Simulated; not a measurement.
# A failed many-body run on CaTiO3 (I4/mcm)

What is wrong with this input for CaTiO3 (I4/mcm)?

Program: an electronic-structure code. Level of theory: G0W0 on LDA, plane waves, PAW. Results are calculated unless marked as measured.

## Step 1: The structure

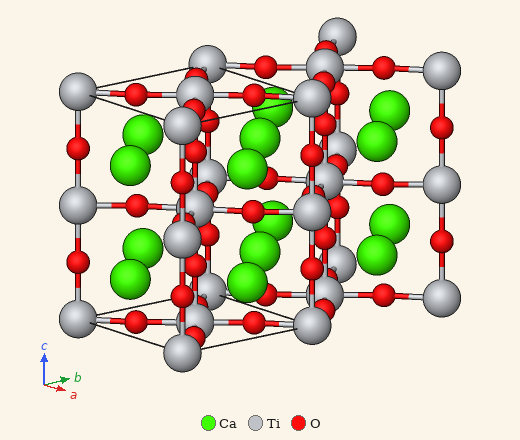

The cell as given, from a free direction (calcium green, titanium light grey, oxygen red). 1×2×1 cells are drawn. This picture shows the conventional cell, with its axes. Some periodic images of atoms are drawn too.

The cell and positions come from the Crystallography Open Database and are kept as given unless a step says otherwise. The default PAW set here is soft_2. Its files were made with PBE.

## Step 2: First try

Contents of input.yaml:

```yaml
crystal:
  lattice:
    - [-2.7492, 2.7492, 3.8914]
    - [2.7492, -2.7492, 3.8914]
    - [2.7492, 2.7492, -3.8914]
  atoms:
    - { symbol: Ca, position: [0.75, 0.25, 0.5] }
    - { symbol: Ca, position: [0.25, 0.75, 0.5] }
    - { symbol: Ti, position: [0.0, 0.0, 0.0] }
    - { symbol: Ti, position: [0.5, 0.5, 0.0] }
    - { symbol: O, position: [0.25, 0.25, 0.0] }
    - { symbol: O, position: [0.75, 0.75, 0.0] }
    - { symbol: O, position: [0.7284, 0.2284, 0.9568] }
    - { symbol: O, position: [0.2284, 0.2716, 0.5] }
    - { symbol: O, position: [0.2716, 0.7716, 0.0432] }
    - { symbol: O, position: [0.7716, 0.7284, 0.5] }
kpoints:
  mp_grid: { grid: [4, 4, 4] }
hamiltonian:
  xc: lda
scf:
  occupations: { method: fermi_dirac, width: 2.0 }
gw:
  n_empty_bands: 124
  ecut_chi: 60
  qp_bands: [v3, c3]
  qp_kpoints: band_edges
  screening: { model: contour_deformation }
```

Run with:

```bash
$ dft run input.yaml --threads 3 --pin off --max-ram 64512MiB --backend cuda --events-out ev --progress --plain --runs-dir out --devices 1 --max-vram 24GiB  # rebuilt from the run's record
```

Numbers of over 12 decimals in the logs are rounded to 6 here.

Output:

```text
band count auto-derived: 103 (N_el = 80.0; filled up to band 40; 50 by the electrons, moments and atoms)
GPUs: using 1 of 1 available (devices: 1).
Engine: dft, x86_64-unknown-linux-gnu
Pseudopotentials: kind: paw
Pseudopotential: Ca, paw, valence charge 10, recommended cutoff 420 eV (normal), Ca.paw
Pseudopotential: Ti, paw, valence charge 12, recommended cutoff 420 eV (normal), Ti.paw
Pseudopotential: O, paw, valence charge 6, recommended cutoff 420 eV (normal), O.paw
Functional definition: SPW92
  exchange = slater_x
  correlation = pw_c
device memory: the entry about to start is reckoned to put 4.2 GiB on a device that reports 47.0 GiB free (of which the cap on the GPU budget leaves the run 24.0 GiB)
GPU FFT provider: cuFFT
GPU libraries: cuBLAS 13.8.2, cuFFT 12.4.0, cuSOLVER 12.3.4
Crystal: 10 atoms, lattice volume = 117.646 Å³
Basis set: ecut = 420 eV, 2277 PW (Γ)
Bands: 103, of which v1, the nominal top of the filled ones, is band 40 counted from 1 (39 counted from 0)
Symmetry: 16 space group operations
Space group: I4/mcm (ITA 140), of the structure as read, at distance tolerance 4.9e-5 Å
k-points: 13 of 64
Non-local potential: Ca, projectors of the file, l = 0: 3, l = 1: 2, l = 2: 2
Non-local potential: Ti, projectors of the file, l = 0: 3, l = 1: 2, l = 2: 3, l = 3: 1
Non-local potential: O, projectors of the file, l = 0: 2, l = 1: 2, l = 2: 1
PAW form: soft (Blöchl's): semilocal exchange-correlation on the pseudo side does not see the compensation charge
PAW frozen core: Ca, regenerated for the run's functional, and the local potential with it (the file was generated under x = pbe(κ = 0.804, μ = 0.219515), c = pbe(β = 0.066725))
PAW frozen core: Ti, regenerated for the run's functional, and the local potential with it (the file was generated under x = pbe(κ = 0.804, μ = 0.219515), c = pbe(β = 0.066725))
PAW frozen core: O, regenerated for the run's functional, and the local potential with it (the file was generated under x = pbe(κ = 0.804, μ = 0.219515), c = pbe(β = 0.066725))
PAW one-centre angular grid: Ca, 110 points (default); XC on 64 Gauss nodes
PAW one-centre angular grid: Ti, 590 points (default); XC on 64 Gauss nodes
PAW one-centre angular grid: O, 110 points (default); XC on 64 Gauss nodes
Initial density: superposition of atomic densities (neutral atoms: chi_scale 0, normalization atom), corrected by the library's trained network
Initial wavefunctions: pseudopotential atomic-orbital guess
GPU buffer pool allocated for 64000 grid points (all kernels)
GPU transforms: local potential and band sums: pruned to the plane-wave sphere, on 40×40×40
Functional: x = slater, c = lda
SCF iter   1: F=—  HF=-11819.376843 eV  |F-HF|=—  |Δ(HF+E_count)|=         —  Δρ=1.53e-1  dr2=3.38e1  ethr=1.77e-3  ⟨swp⟩=10.6  Hψ=8345  notcnv=0
preconditioner: auto → Kerker (q_TF=auto, 2.558 Å⁻¹)  [metal: Δε(μ)=1.603 eV  Ē_g=24.390 eV  σ=2.000 eV  W_gap=0.20  n_scr=26 (ndim 8)  ℏωp=26.5 eV  f_vac=0.001  D(μ)=4.43/eV (n_scr^D=26)]
SCF iter   2: F=—  HF=-11815.548951 eV  |F-HF|=—  |Δ(HF+E_count)|=    3.83e0  Δρ=8.13e-2  dr2=1.03e1  ethr=1.77e-3  ⟨swp⟩=2.6  Hψ=2207  notcnv=0
SCF iter   3: F=—  HF=-11813.811517 eV  |F-HF|=—  |Δ(HF+E_count)|=    1.74e0  Δρ=1.45e-2  dr2=3.73e-1  ethr=1.77e-3  ⟨swp⟩=2.3  Hψ=2009  notcnv=0
SCF iter   4: F=—  HF=-11813.737383 eV  |F-HF|=—  |Δ(HF+E_count)|=   7.41e-2  Δρ=2.06e-3  dr2=5.40e-3  ethr=4.67e-4  ⟨swp⟩=1.0  Hψ=1547  notcnv=0
SCF iter   5: F=—  HF=-11813.736774 eV  |F-HF|=—  |Δ(HF+E_count)|=   6.09e-4  Δρ=5.85e-4  dr2=3.29e-4  ethr=6.75e-6  ⟨swp⟩=1.0  Hψ=1339  notcnv=0
SCF iter   6: F=—  HF=-11813.736737 eV  |F-HF|=—  |Δ(HF+E_count)|=   3.68e-5  Δρ=1.43e-4  dr2=2.72e-5  ethr=4.12e-7  ⟨swp⟩=2.0  Hψ=1995  notcnv=0
SCF iter   7: F=—  HF=-11813.736733 eV  |F-HF|=—  |Δ(HF+E_count)|=   4.74e-6  Δρ=3.49e-5  dr2=1.96e-6  ethr=3.39e-8  ⟨swp⟩=2.0  Hψ=1944  notcnv=0
SCF iter   8: F=—  HF=-11813.736733 eV  |F-HF|=—  |Δ(HF+E_count)|=   1.28e-8  Δρ=8.71e-6  dr2=1.57e-7  ethr=2.45e-9  ⟨swp⟩=1.0  Hψ=1339  notcnv=0
SCF iter   9: F=-11813.736733 eV  HF=-11813.736733 eV  |F-HF|=3.67e-9  |Δ(HF+E_count)|=   1.01e-8  Δρ=1.84e-6  dr2=7.27e-9  ethr=1.25e-10  ⟨swp⟩=6.0  Hψ=3294  notcnv=0
SCF 1 converged in 9 iterations: F = -11813.736733 eV  dr2 = 7.27e-9
[...]
device memory: the entry about to start is reckoned to put 5.4 GiB (of the 5.4 GiB reckoned in all, the device holds 0.1 GiB already) on a device that reports 38.4 GiB free (of which the cap on the GPU budget leaves the run 23.9 GiB)
NSCF: frozen V_eff on 13 k-points
[...]
device memory: the entry about to start is reckoned to put 3.9 GiB on a device that reports 43.7 GiB free (of which the cap on the GPU budget leaves the run 24.0 GiB)
NSCF: frozen V_eff on 13 k-points
SCF converged after 9 iterations
Free energy (F): -11813.736733 eV
Harris-Foulkes:  -11813.736733 eV  (|F-HF|=3.67e-9)
Internal energy: -11766.960393 eV  (E = F + TS)
E sigma→0 (E₀):  -11790.348563 eV
Entropy (-TS):   -46.776339 eV (-4677.634 meV/atom)
Fermi energy:    10.098375 eV
--- Per-component energies (eV) ---
  E_band       = -544.083907
  E_kinetic    = 2166.510004
  E_local      = -5015.851015  (includes V_loc(G=0)·N_el)
  E_nonlocal   = 469.223927
  E_hartree    = 1838.066864
  E_xc         = -898.716246
  E_vxc        = -1142.664659  (∫ρ·V_xc dr)
  E_paw        = -4515.079952  (= ΣΔE_a)
  E_vpaw       = -697.451087  (= ΣTr[D̂ρ^β])
  E_aug_tail   = 0.015054  (compensation charges beyond the density's cutoff)
  E_ewald      = -5812.928791
  E_core_change = 1.799761  (= ΣΔE_core)
  E_smearing   = -46.776339  (= −TS)
  E_closure    = -0.000000  (closes the sum)
  Σ components = -11813.736733   (vs F -11813.736733, Δ=0.00e0)
--- Band table (eV; the first three rows and the last of 13) ---
  k-point 0: bands = [... 36 lower, 7.3288, 7.5268, 7.6416, 7.6416, 11.7339, 11.7339, 11.7633, 13.5761, ... 59 higher]
  k-point 1: bands = [... 36 lower, 7.0456, 7.1638, 7.1644, 7.6250, 11.8547, 12.6415, 12.6663, 13.8525, ... 59 higher]
  k-point 2: bands = [... 36 lower, 6.2590, 7.0743, 7.0810, 7.5991, 11.9897, 13.5193, 13.5275, 13.5535, ... 59 higher]
  k-point 12: bands = [... 36 lower, 6.2668, 7.0966, 7.0966, 7.5369, 12.0232, 13.4620, 13.4620, 13.7217, ... 59 higher]
```

Elapsed: 12 s, on 1 × NVIDIA H100 80GB HBM3 (shared by 3 runs) with 3 threads of AMD EPYC 7R13 (Zen 3), shared host; peak memory 1 GiB.

**Diagnosis.**

The self-consistent loop converged; the step after it was not made.

The fault: smeared occupations of electronvolts. A wide smearing fills conduction states and empties valence ones, so the start is no longer the insulator.

## Step 3: A better input

Now the one-shot GW correction: screening in the RPA, then the self-energy of the levels asked for.

input.yaml: that of step 2 with these lines changed.

```diff
@@ -21,3 +21,3 @@
 scf:
-  occupations: { method: fermi_dirac, width: 2.0 }
+  occupations: { method: fixed }
 gw:
```

Output:

```text
GPUs: using 1 of 1 available (devices: 1).
[...]
GPU FFT provider: cuFFT
GPU libraries: cuBLAS 13.8.2, cuFFT 12.4.0, cuSOLVER 12.3.4
Crystal: 10 atoms, lattice volume = 117.646 Å³
Basis set: ecut = 420 eV, 2277 PW (Γ)
Bands: 50, of which v1, the nominal top of the filled ones, is band 40 counted from 1 (39 counted from 0)
[... 1 set-up line as in the run before ...]
[...]
k-points: 13 of 64
[...]
GPU buffer pool allocated for 64000 grid points (all kernels)
[...]
SCF iter   1: F=—  HF=-11794.517467 eV  |F-HF|=—  |Δ(HF+E_count)|=         —  Δρ=2.01e-2  dr2=4.54e-1  ethr=1.77e-3  ⟨swp⟩=4.3  Hψ=2353  notcnv=0  defer=78
[...]
SCF iter   8: F=-11794.417908 eV  HF=-11794.417908 eV  |F-HF|=4.80e-8  |Δ(HF+E_count)|=   2.11e-7  Δρ=8.11e-6  dr2=6.93e-8  ethr=1.25e-10  ⟨swp⟩=12.3  Hψ=3086  notcnv=0
SCF 1 converged in 8 iterations: F = -11794.417908 eV  dr2 = 6.93e-8
[...]
4    42     12.1150   -14.1691    -6.6484   -22.7706  0.7069    14.1956    14.0681  root ?
     4    43     12.1315   -14.1944    -6.6019   -22.7514  0.7071    14.2143    14.0866  root ?
[...]
5    41     11.8784   -13.5699    -6.7814   -22.3157  0.7133    13.9626    13.8427  root ?
     5    42     11.8784   -13.5699    -6.7814   -22.3157  0.7133    13.9626    13.8427  root ?
[...]
11    42     11.5801   -14.2301    -6.3269   -22.5197  0.7171    13.6513    13.5427  root ?
    11    43     12.2952   -14.3577    -6.7397   -23.0544  0.7018    14.3882    14.2522  root ?
    12    38      7.9211   -25.9597     4.8313   -21.2629  0.7281     8.0553     8.0556  root
    12    39      7.9211   -25.9597     4.8313   -21.2629  0.7281     8.0553     8.0556  root
    12    40      8.4661   -25.6536     4.8871   -20.8938  0.7231     8.5931     8.5935  root
    12    41     10.6200   -13.0016    -6.3490   -21.3685  0.7364    12.7285    12.6380  root
    12    42     12.2822   -14.8371    -6.6445   -23.4230  0.6993    14.3593    14.2236  root ?
    12    43     12.2822   -14.8371    -6.6445   -23.4230  0.6993    14.3593    14.2236  root ?
[key lines of the parts left out:]
SCF converged after 8 iterations
Free energy (F): -11794.417908 eV
Fermi energy:    8.580790 eV
```

It took 8.1 s on 1 × NVIDIA H100 80GB HBM3 (shared by 3 runs) with 3 threads; peak memory 1.2 GiB; 12 s of CPU time.

This step gave:

| Quantity | Value |
| --- | --- |
| bands summed | 164 |
| RPA ε∞ on this mesh (eigenvalues) | 6.477, 6.477, 6.513 |
| plane waves in the screening matrix | 137 |
| q-points in the mesh | 64 |
| G0W0 gap on the mesh | 3.676 eV |
| k of the valence top | 0, 0, 0 |
| k of the conduction bottom | 0, 0, 0 |
| starting gap on the mesh | 1.860 eV |
| Z at the valence top | 0.7247 |
| Z at the conduction bottom | 0.7433 |
| least direct G0W0 gap on the computed points | 3.676 eV |

The gap on the mesh goes from 1.86 eV to 3.68 eV, a correction of +1.82 eV. Between the two edge states, bare exchange in place of the xc potential would open the gap by 12.63 eV, and correlation takes back 10.81 eV.

## Step 4: Summary of results

```yaml
first_try: the many-body step was refused after 12 s
better_run: G0W0 gap on the mesh 3.68 eV (4×4×4 mesh, 124 empty bands, screening to 60 eV)
```

What this shows: The second run differs in: smearing (eV). Bands and cutoff are finite, so the gap is not at the basis limit. The miss can reach some tenths of an eV and take either sign; the mesh is an error of its own.

[Paths, hosts, dates, memory and timing lines, banners, echoed tables and standing remarks are left out of the program output.]

[Logs are printed without paths, hosts, clocks, repeated set-up lines and the standing remarks that a program may print on its own settings, such as how far it seeks lower states.]

[Runs of the session that timed out or met a known fault of the program may be left out.]

[Cells called generated may have been cut or substituted from an entry of the Crystallography Open Database or the Materials Project.]

[Hosts, paths, dates, database ids (printed as entryN), source tags and the programs' standing remarks are cut or masked in the printed files.]
